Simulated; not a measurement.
# Bands by layer and vacuum level of the (111) face of rock-salt LaSe (12-atom slab), part 3 of 5

Aim: the bands that angle-resolved photoemission would see on the (111) face of rock-salt LaSe (12-atom slab), and the vacuum level.

DFT, PBEsol+U, plane-wave PAW, default files, scalar-relativistic.

So far, work function, upper face (eV): step 3 (relaxing the atoms) 3.30.

## (4) Bands by layer (continued)

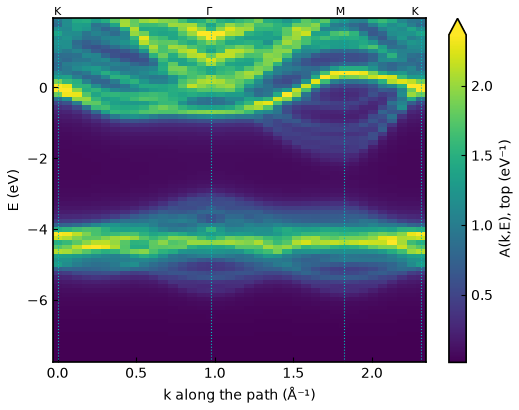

A(k,E), top over k along the path and E. Zero: Fermi level.

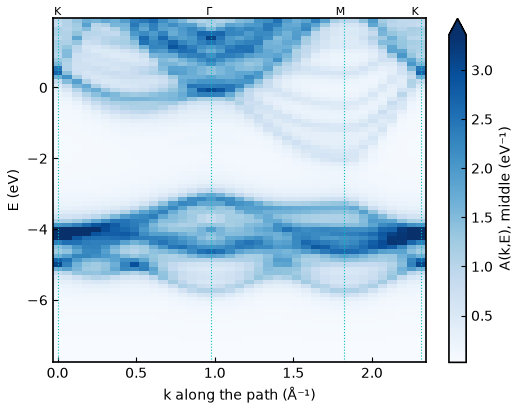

A(k,E), middle over k along the path and E. Zero: Fermi level.

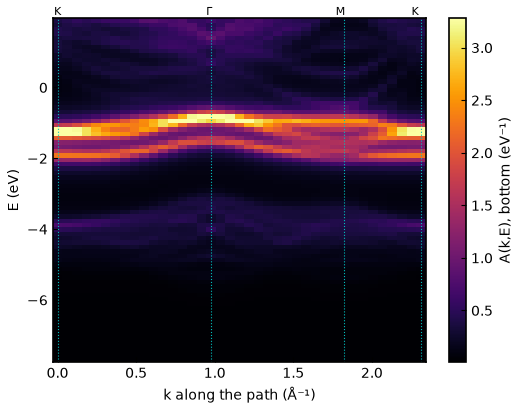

A(k,E), bottom over k along the path and E. Zero: Fermi level.

Peaks of A(k,E) at the labelled points: for each region the eleven nearest the zero at most, each over 6 % of that point's highest, and the highest may be left out; weight and spread sum the levels within three half widths or 0.3 eV, so near peaks share levels. Peaks of the spectral function, the first 40 of 95 rows:

| point | weight on | E (eV) | A (1/eV) | weight near the peak | rms spread of levels (eV) |
| --- | --- | --- | --- | --- | --- |
| K | total | -1.9 | 2.563 | 1 | 0 |
| K | total | -1.26 | 4.18 | 2 | 0.051 |
| K | total | 0.04 | 4.552 | 5 | 0.231 |
| K | total | 0.46 | 6.975 | 5 | 0.229 |
| K | total | 0.76 | 4.789 | 6 | 0.288 |
| K | total | 1.08 | 6.497 | 4 | 0.179 |
| K | total | 1.56 | 5.579 | 3 | 0.15 |
| K | top | -4.96 | 1.375 | 1.291 | 0.179 |
| K | top | -4.6 | 2.145 | 2.057 | 0.298 |
| K | top | -4.18 | 2.499 | 2.023 | 0.22 |
| K | top | -0.04 | 3.079 | 1.928 | 0.134 |
| K | top | 0.78 | 0.897 | 0.773 | 0.293 |
| K | top | 1.1 | 1.155 | 1.125 | 0.276 |
| K | top | 1.26 | 1.188 | 1.05 | 0.211 |
| K | top | 1.54 | 1.402 | 0.764 | 0.14 |
| K | middle | -4.96 | 3.215 | 1.541 | 0.053 |
| K | middle | -4.18 | 4.322 | 2.783 | 0.119 |
| K | middle | 0.46 | 2.838 | 1.657 | 0.137 |
| K | middle | 1.24 | 1.15 | 0.901 | 0.223 |
| K | middle | 1.6 | 1.169 | 0.942 | 0.302 |
| K | bottom | -4.42 | 0.284 | 0.17 | 0.253 |
| K | bottom | -3.88 | 0.729 | 0.359 | 0.085 |
| K | bottom | -1.9 | 2.286 | 0.978 | 0 |
| K | bottom | -1.26 | 3.777 | 1.926 | 0.051 |
| K | bottom | 1.58 | 0.452 | 0.222 | 0.146 |
| Γ | total | -4.38 | 7.042 | 8 | 0.285 |
| Γ | total | -4 | 7.815 | 5 | 0.179 |
| Γ | total | -3.46 | 6.371 | 5 | 0.18 |
| Γ | total | -3.1 | 6.02 | 5 | 0.18 |
| Γ | total | -1.5 | 2.772 | 1 | 0 |
| Γ | total | -0.82 | 6.084 | 3 | 0.077 |
| Γ | total | -0.1 | 9.221 | 7 | 0.174 |
| Γ | total | 0.22 | 8.879 | 7 | 0.174 |
| Γ | total | 0.74 | 10.16 | 7 | 0.238 |
| Γ | total | 1.42 | 10.57 | 6 | 0.12 |
| Γ | top | -5.7 | 0.305 | 0.332 | 0.177 |
| Γ | top | -5.32 | 0.659 | 0.332 | 0.177 |
| Γ | top | -4.36 | 1.982 | 1.745 | 0.258 |
| Γ | top | -4.02 | 1.56 | 1.313 | 0.18 |
| Γ | top | -3.48 | 0.828 | 0.463 | 0.175 |

The DOS has structure finer than the step of the table below, so its rows give means over 1 eV, whole bins alone (the curve runs from -20.0 to 1.68 eV). Peaks (eV: height): total -17.4: 54.1, -16.6: 13.7, -13.6: 15.0, -4.3: 23.3; Se 4p -4.9: 7.56, -4.2: 16.5, -1.8: 3.65, -1.0: 6.55; La 5d -13.6: 1.53, -4.3: 5.72; La 6s -13.6: 0.840, -4.9: 1.46, -0.5: 0.812, 1.4: 0.912; Se 4s -18.0: 1.65, -13.6: 10.8, -11.0: 6.56.

Table of DOS by E, zero at the Fermi level; means over each step; 7 of 8 lines; values in states/eV/cell:

| E (eV) | total | Se 4p | La 5d | La 6s | Se 4s | La 6p | La 4f |
| --- | --- | --- | --- | --- | --- | --- | --- |
| -19 | 0.00115 | 0 | 0 | 8.4e-6 | 1.5e-4 | 0 | 8.4e-7 |
| -18 | 19.1 | 0.424 | 0.235 | 0.235 | 0.712 | 0 | 0.00561 |
| -17 | 16.2 | 0.285 | 0.0860 | 0.0465 | 0.135 | 0 | 0.00314 |
| -16 | 0.699 | 0.0105 | 0.00214 | 8.4e-4 | 0.00152 | 0 | 1.2e-4 |
| -15 | 3.2e-4 | 0 | 0 | 9.4e-5 | 2.1e-4 | 8.9e-6 | 0 |
| -14 | 5.63 | 0.00543 | 0.632 | 0.373 | 4.05 | 0.558 | 0.0164 |
| -13 | 4.37 | 0.00328 | 0.329 | 0.169 | 3.26 | 0.579 | 0.0208 |
| -12 | 1.0e-4 | 0 | 0 | 9.5e-6 | 8.4e-5 | 3.5e-6 | 0 |
| -11 | 2.00 | 0.00210 | 0.133 | 0.0902 | 1.70 | 0.0656 | 0.00481 |
| -10 | 0 | 0 | 0 | 0 | 0 | 0 | 0 |
| -9 | 0 | 0 | 0 | 0 | 0 | 0 | 0 |
| -8 | 0 | 0 | 0 | 0 | 0 | 0 | 0 |
| -7 | 0 | 0 | 0 | 0 | 0 | 0 | 0 |
| -6 | 0.536 | 0.311 | 0.127 | 0.0901 | 0.00186 | 0.00458 | 0.00128 |
| -5 | 9.14 | 5.88 | 2.03 | 0.970 | 0.0435 | 0.151 | 0.0512 |
| -4 | 18.2 | 13.1 | 4.00 | 0.262 | 0.0731 | 0.546 | 0.175 |
| -3 | 2.08 | 1.69 | 0.266 | 0.0100 | 0.00445 | 0.0514 | 0.0585 |
| -2 | 2.60 | 1.43 | 1.05 | 0.0368 | 0.0102 | 0.0285 | 0.0143 |
| -1 | 7.05 | 3.20 | 3.19 | 0.308 | 0.0653 | 0.0498 | 0.113 |
| 0 | 6.65 | 0.600 | 5.02 | 0.465 | 0.0454 | 0.0208 | 0.204 |
| 1 | 9.15 | 0.690 | 6.88 | 0.462 | 0.153 | 0.0153 | 0.497 |

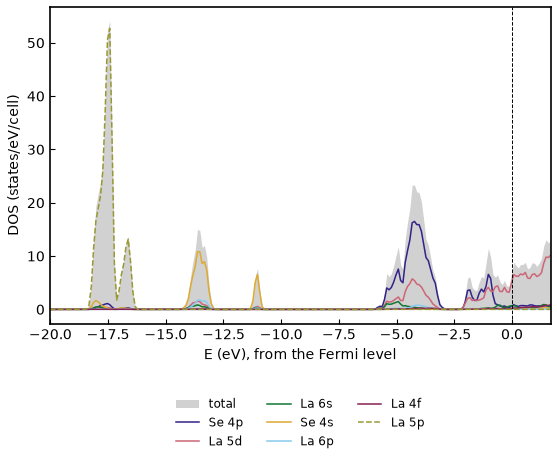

DOS against E.

Sums over each group's atoms; a table of it gives point samples, which can step over narrow peaks. DOS of the group against E, zero at the Fermi level; 7 of 26 lines; values in states/eV:

| E (eV) | other layers: Se 4p | other layers: La 5d | middle: Se 4p | layer 2: Se 4p | layer 1: La 5d | middle: La 5d | layer 3: La 5d |
| --- | --- | --- | --- | --- | --- | --- | --- |
| -18 | 0.175 | 0.135 | 0.0963 | 0.0746 | 0.0556 | 0.0842 | 0.0811 |
| -16 | 2.1e-5 | 0 | 0 | 0 | 0 | 0 | 0 |
| -14 | 0.00258 | 0.213 | 0.00111 | 7.3e-4 | 0.0246 | 0.130 | 0.109 |
| -12 | 0 | 0 | 0 | 0 | 0 | 0 | 0 |
| -10 | 0 | 0 | 0 | 0 | 0 | 0 | 0 |
| -8 | 0 | 0 | 0 | 0 | 0 | 0 | 0 |
| -6 | 0.0174 | 0.00693 | 0.0114 | 0.00339 | 5.1e-4 | 0.00426 | 0.00263 |
| -4 | 10.3 | 2.65 | 2.61 | 2.48 | 0.514 | 0.697 | 0.625 |
| -2 | 2.19 | 1.20 | 0.00323 | 0.00118 | 0.0287 | 0.137 | 0.0688 |
| 0 | 0.474 | 2.06 | 0.0916 | 0.133 | 2.49 | 0.305 | 0.539 |

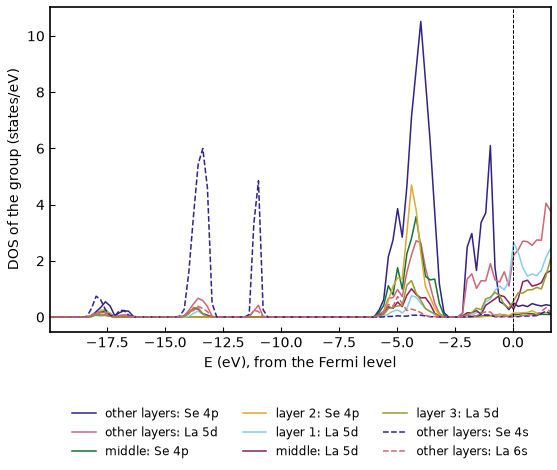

DOS of the group against E.

Simulated valence spectra by photon energy, shown to 13 eV, since a deeper line would dwarf them at some energies; the 100 % can be that line's tail at the edge; this run's widths, added to any smearing of the DOS itself: Gaussian 0.1 eV, Lorentzian 0.2 eV plus 0.03 an eV of depth. The intensity by binding energy, zero at the Fermi level; values in % of the maximum within 13 eV:

| binding energy (eV) | 21.2 eV | 150 eV | 1253.6 eV | 1486.7 eV | 8047.8 eV |
| --- | --- | --- | --- | --- | --- |
| 0 | 18.5 | 15.0 | 15.6 | 15.2 | 13.1 |
| 2 | 8.84 | 4.64 | 12.0 | 12.4 | 15.0 |
| 4 | 88.2 | 89.4 | 91.7 | 91.9 | 93.6 |
| 6 | 5.47 | 5.67 | 6.21 | 6.27 | 8.11 |
| 8 | 0.703 | 1.41 | 1.63 | 1.71 | 4.01 |
| 10 | 0.307 | 1.93 | 2.50 | 2.73 | 9.56 |
| 12 | - | 6.18 | 5.92 | 6.45 | 23.1 |

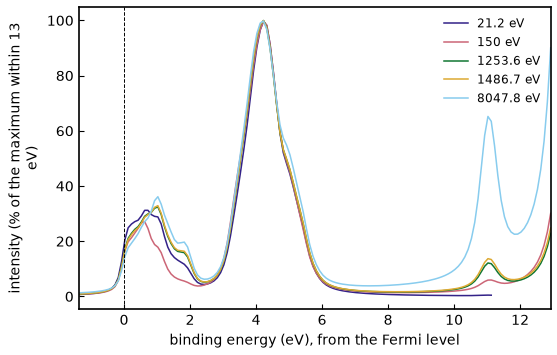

Intensity, plotted against binding energy.

Maxima picked by a test of local sharpness, so broad peaks and shoulders can be missing; peaks within 0.45 eV of a curve's cut are left out. Valence peaks, by row:

| photon energy (eV) | binding energy (eV) | height (% of the maximum within 13 eV) | main shell | its share (%) |
| --- | --- | --- | --- | --- |
| 21.2 | 4.25 | 100 | Se 4p | 73.67 |
| 21.2 | 0.65 | 31.52 | La 5d | 86.55 |
| 150 | 17.6 | 159.9 | La 5p | 93.74 |
| 150 | 13.6 | 96.62 | Se 4s | 92.43 |
| 150 | 11.1 | 6 | Se 4s | 81.89 |
| 150 | 4.25 | 100 | Se 4p | 75.2 |
| 150 | 0.6 | 27.35 | La 4f | 58.34 |
| 1254 | 17.55 | 281.2 | La 5p | 97.33 |
| 1254 | 13.55 | 62.2 | Se 4s | 86.45 |
| 1254 | 11.05 | 12.24 | Se 4s | 83.01 |
| 1254 | 4.2 | 100 | Se 4p | 75.64 |
| 1254 | 1 | 32.69 | La 5d | 52.52 |
| 1487 | 17.55 | 305.9 | La 5p | 97.44 |
| 1487 | 13.55 | 66.88 | Se 4s | 86.93 |
| 1487 | 11.05 | 13.83 | Se 4s | 83.91 |
| 1487 | 4.2 | 100 | Se 4p | 76.04 |
| 1487 | 1 | 33.13 | La 5d | 50.89 |
| 8048 | 17.55 | 844.8 | La 5p | 97.66 |
| 8048 | 13.55 | 233.7 | Se 4s | 92.5 |
| 8048 | 11.05 | 65.91 | Se 4s | 91.95 |
| 8048 | 4.2 | 100 | Se 4p | 78.51 |
| 8048 | 1.8 | 19.79 | Se 4p | 63.27 |
| 8048 | 1 | 36.33 | Se 4p | 57.12 |

The planar mean, electrostatic potential oscillates, so the rows of the table below give means over windows of 3.55 Å about each position, cut where the curve ends. Its maxima inside the range that stand out by 2 % of the span (Å: eV): 1.8: 6.15, 10.5: -3.36, 14.0: -3.37, 17.4: -3.45, 21.0: -3.27, 24.5: -3.59. Its minima: 8.9: -8.77, 12.3: -9.60, 15.8: -9.58, 19.2: -9.71, 22.8: -9.58, 26.2: -9.44.

From the Fermi level. Planar mean, electrostatic potential against z; means over each step:

| z (Å) | planar mean, electrostatic potential (eV) |
| --- | --- |
| 1.77 | 5.83 |
| 5.32 | 4.49 |
| 8.87 | -4.91 |
| 12.42 | -5.88 |
| 15.97 | -5.91 |
| 19.52 | -5.92 |
| 23.07 | -5.92 |
| 26.62 | -4.15 |
| 30.17 | 3.22 |

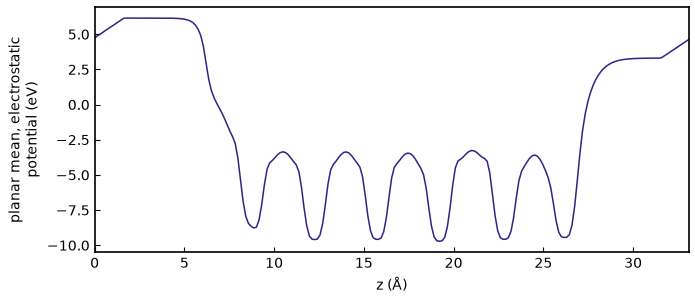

Planar mean, electrostatic potential against z.

The intensity has structure finer than the step of the table below, so its rows give means over 2 eV, whole bins alone (the curve runs from -20.0 to 1.38 eV). Peaks (eV: height): Se K-beta valence -4.1: 99.9; Se K-beta valence, E along x -4.1: 99.8; Se K-beta valence, E along y -4.1: 99.8; Se K-beta valence, E along z -4.1: 100; Se L3-N1 -13.5: 100.0.

Shapes are the site's partial DOS without matrix elements, which overweights lines from ligand s bands. The intensity by emission energy less the core level's binding energy, zero at the Fermi level; means over each step; values in % of the unpolarised maximum:

| emission energy less the core level's binding energy (eV) | Se K-beta valence | Se K-beta valence, E along x | Se K-beta valence, E along y | Se K-beta valence, E along z | Se L3-N1 |
| --- | --- | --- | --- | --- | --- |
| -18 | 3.71 | 3.72 | 3.72 | 3.69 | 11.7 |
| -16 | 3.24 | 3.25 | 3.25 | 3.21 | 15.4 |
| -14 | 2.68 | 2.68 | 2.68 | 2.66 | 73.3 |
| -12 | 3.54 | 3.55 | 3.55 | 3.53 | 44.4 |
| -10 | 6.06 | 6.07 | 6.07 | 6.03 | 17.2 |
| -8 | 13.9 | 14.0 | 14.0 | 13.9 | 3.78 |
| -6 | 48.1 | 48.2 | 48.2 | 47.7 | 2.22 |
| -4 | 91.0 | 90.9 | 90.9 | 91.2 | 2.30 |
| -2 | 51.6 | 51.4 | 51.4 | 51.8 | 1.55 |
| 0 | 24.6 | 24.7 | 24.7 | 24.2 | 1.20 |

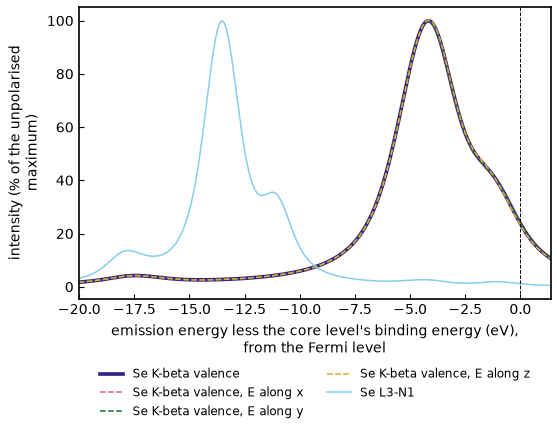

Intensity against emission energy less the core level's binding energy.

Shapes are the site's partial DOS without matrix elements, which overweights lines from ligand s bands. Emission peaks, by row:

| line | energy (eV) | height (%) |
| --- | --- | --- |
| Se K-beta valence | -4.15 | 100 |
| Se K-beta valence, E along x | -4.15 | 99.86 |
| Se K-beta valence, E along y | -4.15 | 99.86 |
| Se K-beta valence, E along z | -4.15 | 100.3 |
| Se L3-N1 | -17.8 | 13.62 |
| Se L3-N1 | -13.55 | 100 |
| Se L3-N1 | -11.25 | 35.52 |

Recipe: projected DOS times atomic cross section and asymmetry factor (linear light, 0° from the polarisation), occupied states only, Fermi edge at 300 K, a Lorentzian width of 0.2 eV growing by 0.03 eV per eV of binding energy, and a resolution of 0.1 eV. Each atom is damped by exp[−depth/(λ cos θ)], θ = 30° from the normal, λ from the universal curve. Curves are cut 10 eV under the photon energy, above any shell that the free atom's threshold puts out of reach, or at the lower edge of the window: 11.2 eV at 21.2 eV, 20.1 eV at 150 eV, 20.1 eV at 1253.6 eV, 20.1 eV at 1486.7 eV and 20.1 eV at 8047.8 eV. Matrix elements of the solid and inelastic losses aren't modelled, nor non-dipole terms, which matter above 3 keV.

Share of each shell in the spectrum's area (%), by photon energy:

| shell | 21.2 eV | 150 eV | 1253.6 eV | 1486.7 eV | 8047.8 eV |
| --- | --- | --- | --- | --- | --- |
| La 5p | 0.0 | 39.8 | 58.1 | 59.6 | 68.9 |
| La 5d | 38.7 | 1.8 | 9.7 | 9.0 | 2.3 |
| La 4f | 0.2 | 10.9 | 0.5 | 0.4 | 0.0 |
| Se 4s | 0.0 | 23.6 | 12.0 | 12.2 | 19.4 |
| Se 4p | 61.0 | 22.2 | 19.0 | 18.1 | 8.0 |

Regions along c: top from 23.7 to 30.2 Å, middle from 14.1 to 19.1 Å, bottom from 3.0 to 9.6 Å.

States with weight above 0.08 nearest the zero at Γ of the zone, within the window kept, -5.7 to 2.0 eV (levels that the program groups as degenerate share a row):

| E (eV) | weight, total | weight, top | weight, middle | weight, bottom |
| --- | --- | --- | --- | --- |
| -0.85 | 2.00 | 0.00 | 0.04 | 1.78 |
| -0.69 | 1.00 | 0.82 | 0.03 | 0.00 |
| -0.15 | 1.00 | 0.22 | 0.34 | 0.01 |
| -0.11 | 2.00 | 0.22 | 0.82 | 0.02 |
| 0.03 | 1.00 | 0.28 | 0.29 | 0.02 |
| 0.21 | 2.00 | 0.55 | 0.37 | 0.05 |
| 0.31 | 1.00 | 0.24 | 0.22 | 0.04 |
| 0.69 | 2.00 | 0.40 | 0.43 | 0.13 |
| 0.73 | 1.00 | 0.24 | 0.17 | 0.07 |
| 0.86 | 2.00 | 0.46 | 0.56 | 0.03 |

The largest force component on a free atom is 0.002 eV/Å, so the atoms are at rest for these settings too. At the Fermi level the DOS is 7.32 states/eV a cell, and on the broadened curves La 5d holds 73 % of the total there.

Measured cost: 2.3 min on 4 threads of Arm Neoverse V1, shared host (SCF, states at listed k-points and DOS, PBEsol+U, LaSe, 12 atoms, k-mesh 6×6×1, cutoff 420 eV).

(Continued in part 4 of 5.)

[Hosts, paths, dates, database ids (printed as entryN), source tags and the programs' standing remarks are cut or masked in the printed files.]

[Maps of the electrostatic potential energy from the program leave out the sawtooth potential of an applied field or a dipole correction, so their vacuum need not be flat; work functions include it.]
